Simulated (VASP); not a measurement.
# FePSe₃: crystal structure

FePSe₃ (space group R3̄, No. 148); a = 6.267 Å and c = 20.468 Å. The picture shows the structure after relaxing cell and atoms with r²SCAN in VASP.

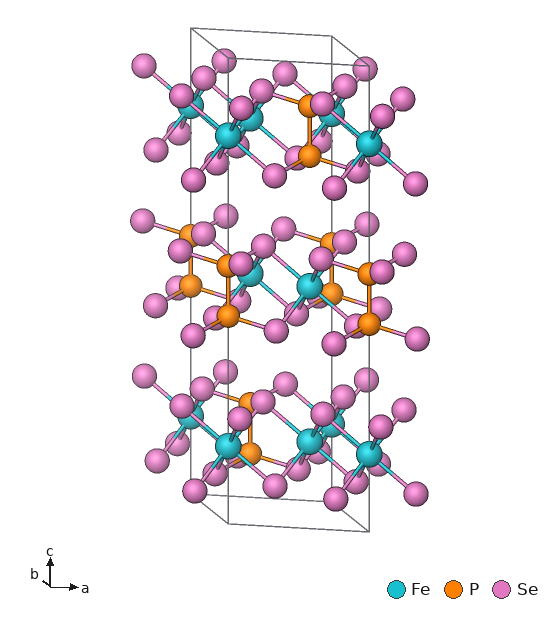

Thin lines mark the conventional cell. Atoms beyond the cell are drawn where they complete the neighbours of those inside.

Around each Fe lie six Se, at the corners of an octahedron, 2.64 Å away. Around each P lie three Se and one P, at the corners of a distorted tetrahedron, 2.20 Å away. The FeSe₆ octahedra share edges with one another. Each Se is bound to two Fe and one P. The bonds drawn link the atoms into layers; none run from one layer to the next.

With 6 formula units in a cell of 696.3 Å³ the density is 4.63 g/cm³.

Measured cost: 74 min on 8 MPI ranks of Intel Xeon 6975P-C (Granite Rapids), shared host (VASP, cell relaxation, r2SCAN, spin-polarised, FePSe3, 10 atoms, k-mesh 5×5×5, cutoff 400 eV).
